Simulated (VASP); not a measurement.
# Bands of Mg₂Sn along high-symmetry lines, by element

Mg₂Sn, cubic, space group Fm3̄m (No. 225), a = 6.739 Å. Computed with LDA and spin–orbit coupling in VASP (a plane-wave cutoff of 350 eV and 6 × 6 × 6 k-points). The size of the dots shows how much of each state lies on each element, as shares of the weight projected on atoms.

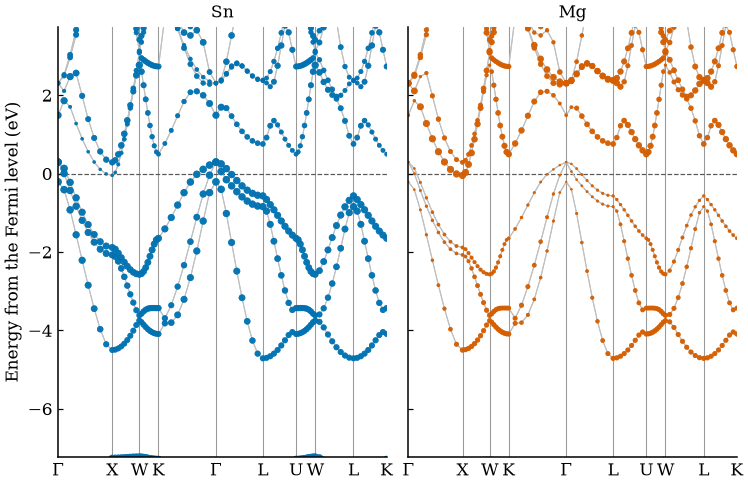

Within 0.3 eV of the Fermi level the states on these lines have 74 % of their weight on Sn and 26 % on Mg.

Measured cost: 65 s on 4 MPI ranks of AMD EPYC 7R43 (Zen 3), shared host (VASP, SCF and bands, LDA, spin-orbit, Mg2Sn, 3 atoms, k-mesh 6×6×6, cutoff 350 eV).
